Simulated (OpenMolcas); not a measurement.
## Run report: Ni²⁺, multiconfigurational calculation

System: Ni²⁺, among 8 point charges of −1.6 e at 1.83 Å, cube (Oh), whose field is part of the energies.
Method: state-averaged SS-CASPT2, IPEA shift 0.25, imaginary shift 0.1 hartree, closed shells 3s 3p correlated, active space 8 electrons in the shell 3d, basis ANO-RCC-VDZP, DKH2 scalar Hamiltonian, spin-orbit coupling by RASSI with atomic mean-field integrals (OpenMolcas).

## Input
```
&GATEWAY
Coord
1

Ni 0.0 0.0 0.0
Basis=ANO-RCC-VDZP
Group=XYZ
NoMove
AngMom=0.0 0.0 0.0
AMFI
XField
4 Angstrom 0
1.056551 1.056551 1.056551 -1.600000
1.056551 1.056551 -1.056551 -1.600000
1.056551 -1.056551 1.056551 -1.600000
1.056551 -1.056551 -1.056551 -1.600000
&SEWARD
&RASSCF
FileOrb=start.orb
Symmetry=1
Spin=3
nActEl=8 0 0
Inactive=3 6
Ras2=5 0
CIRoot=10 10 1
SDav=10
CIMx=300
Iter=120 100
PrWF=0.3
OrbListing=Nothing
MaxOrb=0
>>> COPY $Project.JobIph JOB001
&RASSCF
FileOrb=start.orb
Symmetry=1
Spin=1
nActEl=8 0 0
Inactive=3 6
Ras2=5 0
CIRoot=15 15 1
SDav=15
CIMx=300
Iter=120 100
PrWF=0.3
OrbListing=Nothing
MaxOrb=0
>>> COPY $Project.JobIph JOB002
&RASSI
NrOfJobIphs=2 10 15
1 2 3 4 5 6 7 8 9 10
1 2 3 4 5 6 7 8 9 10 11 12 13 14 15
IphNames
JOB001
JOB002
EJob
SpinOrbit
DIPRint=1.0
SOCoupling=1000.0
Subsets=2
Property=9
'ANGMOM' 1 'ANGMOM' 2 'ANGMOM' 3 'MLTPL  1' 1 'MLTPL  1' 2 'MLTPL  1' 3
'AMFI' 1 'AMFI' 2 'AMFI' 3
SOProperty=3
'ANGMOM' 1 'ANGMOM' 2 'ANGMOM' 3
>>> COPY JOB001 $Project.JobIph
&CASPT2
Multistate=10 1 2 3 4 5 6 7 8 9 10
NoMult
Frozen=2 3
IPEA=0.25
Imaginary=0.1
MaxIter=60
WThr=0.0 0.3 0.05
PrWF=0.5
NoMix
>>> COPY JOB002 $Project.JobIph
&CASPT2
Multistate=15 1 2 3 4 5 6 7 8 9 10 11 12 13 14 15
NoMult
Frozen=2 3
IPEA=0.25
Imaginary=0.1
MaxIter=60
WThr=0.0 0.3 0.05
PrWF=0.5
NoMix
```

The file start.orb holds starting orbitals from an earlier step. A driver script formed the levels outside the program, from RASSI's spin-orbit matrix and the CASPT2 energies (for multi-state variants, the effective Hamiltonian), averaged over the components of each term or state. The log and the time are those of the CASPT2 step.

Hardware: 1 CPU thread, shared host.

Command:
```bash
OMP_NUM_THREADS=1 MOLCAS_MEM=1689 MOLCAS_PROJECT=a pymolcas a.inp > a.log  # once for each step of the input, in one work folder
```

## Log (extracts)
```
--- CASPT2 ---
Orbital specifications:
      -----------------------

      Symmetry species                           1   2
                                                ag  au
      Frozen orbitals                            2   3
      Inactive orbitals                          1   3
      Active orbitals                            5   0
      Secondary orbitals                         7  13
      Deleted orbitals                           0   0
      Number of basis functions                 15  19
Type of calculation                        SS-CASPT2
      Fock operator                              state-specific
      IPEA shift                                 0.25
      Real shift                                 0.00
      Imaginary shift                            0.10
      The input orbitals will be transformed to quasi-canonical
Reference energy:       -1525.6167260361
      E2 (Non-variational):      -0.4724420084
      Shift correction:          -0.0001542451
      E2 (Variational):          -0.4725962535
      Total energy:           -1526.0893222896
      Residual norm:              0.0000004346
      Reference weight:           0.93186
      Contributions to the CASPT2 correlation energy
      Active & Virtual Only:         -0.2368799087
      One Inactive Excited:          -0.1809235944
      Two Inactive Excited:          -0.0546385053
Reference energy:       -1525.6167260361
      E2 (Non-variational):      -0.4722976841
      Shift correction:          -0.0001535595
      E2 (Variational):          -0.4724512436
      Total energy:           -1526.0891772797
      Residual norm:              0.0000005112
      Reference weight:           0.93190
      Contributions to the CASPT2 correlation energy
      Active & Virtual Only:         -0.2368442522
      One Inactive Excited:          -0.1808246459
      Two Inactive Excited:          -0.0546287860
::    CASPT2 Root  1     Total energy:  -1526.08932229
::    CASPT2 Root  2     Total energy:  -1526.08917728
::    CASPT2 Root  3     Total energy:  -1526.08917369
::    CASPT2 Root  4     Total energy:  -1526.06586606
::    CASPT2 Root  5     Total energy:  -1526.06595886
::    CASPT2 Root  6     Total energy:  -1526.06475739
::    CASPT2 Root  7     Total energy:  -1526.03852234
::    CASPT2 Root  8     Total energy:  -1525.99590378
::    CASPT2 Root  9     Total energy:  -1525.99549079
::    CASPT2 Root 10     Total energy:  -1525.99588874
--- CASPT2 ---
Orbital specifications:
      -----------------------

      Symmetry species                           1   2
                                                ag  au
      Frozen orbitals                            2   3
      Inactive orbitals                          1   3
      Active orbitals                            5   0
      Secondary orbitals                         7  13
      Deleted orbitals                           0   0
      Number of basis functions                 15  19
Type of calculation                        SS-CASPT2
      Fock operator                              state-specific
      IPEA shift                                 0.25
      Real shift                                 0.00
      Imaginary shift                            0.10
      The input orbitals will be transformed to quasi-canonical
Reference energy:       -1525.5374326157
      E2 (Non-variational):      -0.4853367557
      Shift correction:          -0.0001630676
      E2 (Variational):          -0.4854998233
      Total energy:           -1526.0229324390
      Residual norm:              0.0000006982
      Reference weight:           0.92952
      Contributions to the CASPT2 correlation energy
      Active & Virtual Only:         -0.2417907632
      One Inactive Excited:          -0.1820170379
      Two Inactive Excited:          -0.0615289546
Reference energy:       -1525.5374326157
      E2 (Non-variational):      -0.4853835586
      Shift correction:          -0.0001671662
      E2 (Variational):          -0.4855507248
      Total energy:           -1526.0229833405
      Residual norm:              0.0000000797
      Reference weight:           0.92949
      Contributions to the CASPT2 correlation energy
      Active & Virtual Only:         -0.2418121032
      One Inactive Excited:          -0.1820400355
      Two Inactive Excited:          -0.0615314200
::    CASPT2 Root  1     Total energy:  -1526.02293244
::    CASPT2 Root  2     Total energy:  -1526.02298334
::    CASPT2 Root  3     Total energy:  -1526.02342647
::    CASPT2 Root  4     Total energy:  -1526.01587323
::    CASPT2 Root  5     Total energy:  -1526.01572380
::    CASPT2 Root  6     Total energy:  -1525.97612647
::    CASPT2 Root  7     Total energy:  -1525.97609869
::    CASPT2 Root  8     Total energy:  -1525.97588270
::    CASPT2 Root  9     Total energy:  -1525.96164439
::    CASPT2 Root 10     Total energy:  -1525.96164408
::    CASPT2 Root 11     Total energy:  -1525.96169274
::    CASPT2 Root 12     Total energy:  -1525.96566315
::    CASPT2 Root 13     Total energy:  -1525.95576248
::    CASPT2 Root 14     Total energy:  -1525.95583794
::    CASPT2 Root 15     Total energy:  -1525.83487230
```

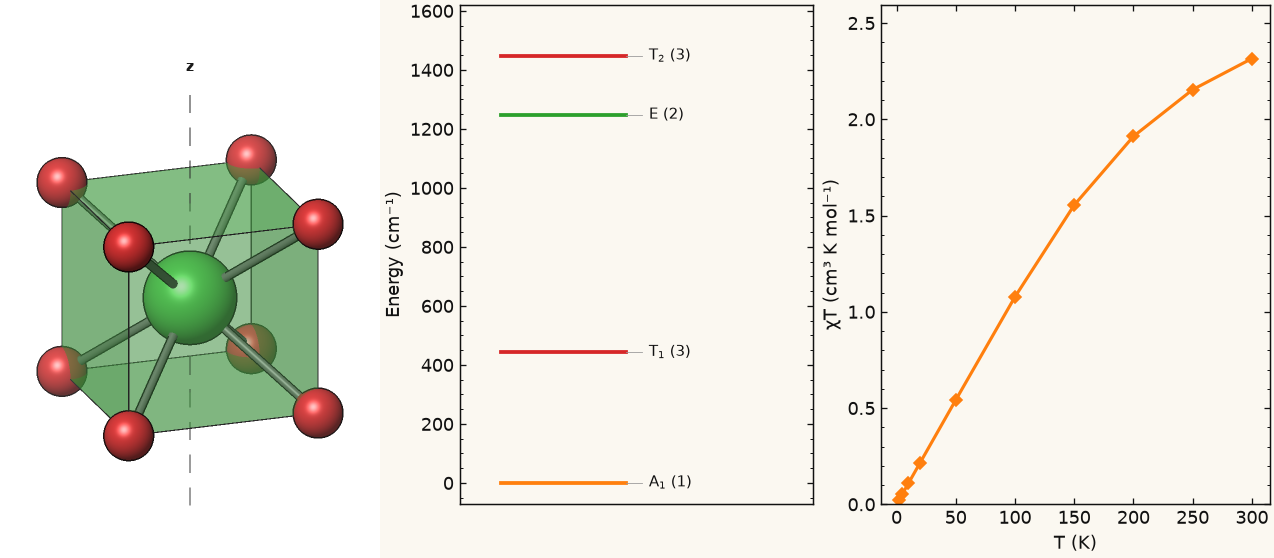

*Ni²⁺ (3d⁸) among 8 point charges of −1.6 e at 1.83 Å, arranged as: cube (Oh), with its levels and susceptibility. Labels give the representation in O, Td, D4 or D3 as the site allows (double group for half-integer spin) where it could be assigned and, in brackets, the degeneracy; spin-free states, where drawn, share the zero of the spin-orbit levels. Powder susceptibility by Van Vleck's formula.*

The ground level is A₁, non-degenerate, 100 % from states of spin multiplicity 3. The next level lies at 442 cm⁻¹ (T₁). χT is 0.0217 cm³ K mol⁻¹ at 2 K and 2.32 at 300 K, an effective moment of 4.30 μB.

## Results in brief

| quantity | value |
| --- | --- |
| outcome | converged; degenerate states are split by up to 264 cm⁻¹ |
| energy of the lowest spin-free term | −1526.08922 hartree |
| energy of the lowest spin-orbit level | −1526.09399 hartree |
| CASPT2 correlation energy | −0.4725 hartree |
| largest spread among components of a term | 263.7 cm⁻¹ |
| lowest reference weight | 0.922 |
| wall time | 1.5 s |

## Remarks

The components of ³T2, which symmetry makes degenerate, are split by 264 cm⁻¹ in CASPT2, and those of 3 more by over 50 cm⁻¹. This is an artefact; the levels of such states rest on averages and are uncertain by about as much. Limits: point charges lack covalency, field too small at true ligand charges.
